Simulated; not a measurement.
# Br_F in LiF: formation energy and charge states

Br on an F site (Br_F) in LiF (Fm3̄m), in a supercell of 54 atoms, by PBEsol. Formation energies are given with chemical potentials of the pure elements. For F that is the F-rich limit. Other conditions shift all charge states alike, by an amount that depends on the compounds of Br too. The solid line is the lowest formation energy, dotted lines continue each charge state, and the slope is the charge.

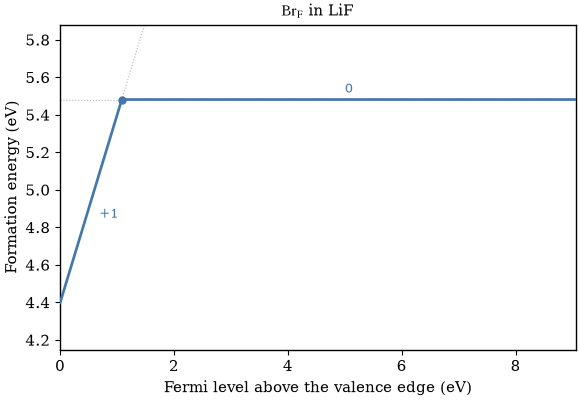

**Which charge state is the lowest with the Fermi level 1.8 eV above the valence edge, and what does the defect cost there?** 0, at 5.48 eV.

**Where is the level ε(+1/0)?** 1.08 eV above the valence edge, which is 7.97 eV below the conduction edge.

**Does it act as a donor or an acceptor when the Fermi level is in the middle of the gap?** Neither: it is neutral there.

Charge states from +1 to −1 were run. In charge state −1 carriers would sit in a band of the host, so it is left out. Charged states carry corrections for the periodic images and the potential's zero, of up to 0.72 eV. The gap of 9.06 eV is that of PBEsol, which is as a rule too small; with a hybrid functional levels can move by an eV or more too. The chemical potential of Br is that of the pure element; where a compound with the host's elements holds it more firmly, the true limit is lower, which raises all these energies alike and leaves the levels alone.

Values given without a source come from calculations.

Measured cost of this study's runs, whether or not they are used above, all on 4 threads of Arm Neoverse V1, shared host:

| run | level | formula | atoms | charge | k-mesh | cutoff | runs | wall time |
| --- | --- | --- | --- | --- | --- | --- | --- | --- |
| relaxation of atoms | PBEsol, spin-polarised | Li27BrF26 | 54 | -1 | 1×1×1 | 420 eV | 1 | 37 s |
| relaxation of atoms | PBEsol | Li27BrF26 | 54 | 0 | 1×1×1 | 420 eV | 1 | 18 s |
| relaxation of atoms | PBEsol, spin-polarised | Li27BrF26 | 54 | +1 | 1×1×1 | 420 eV | 1 | 92 s |
| SCF and bands | PBEsol | LiF | 2 | 0 | 3×3×3 | 420 eV | 1 | 0.61 s |
| SCF and fields at the nuclei, from a saved state | PBEsol, spin-polarised | Li27BrF26 | 54 | -1 | 2×2×2 | 420 eV | 1 | 70 s |
| SCF, from a saved state | PBEsol | Li27BrF26 | 54 | 0 | 2×2×2 | 420 eV | 3 | 22 to 29 s each |
| SCF and fields at the nuclei, from a saved state | PBEsol, spin-polarised | Li27BrF26 | 54 | +1 | 2×2×2 | 420 eV | 1 | 67 s |
| SCF and bands | PBEsol | LiF | 2 | 0 | 6×6×6 | 420 eV | 1 | 0.7 s |
| place-levels (post-processing) | PBEsol | Li27BrF26 | 54 | 0 | – | – | 1 | 0.36 s |

Each time is that of one step. Some steps read the files of earlier runs, which need not all be listed here.
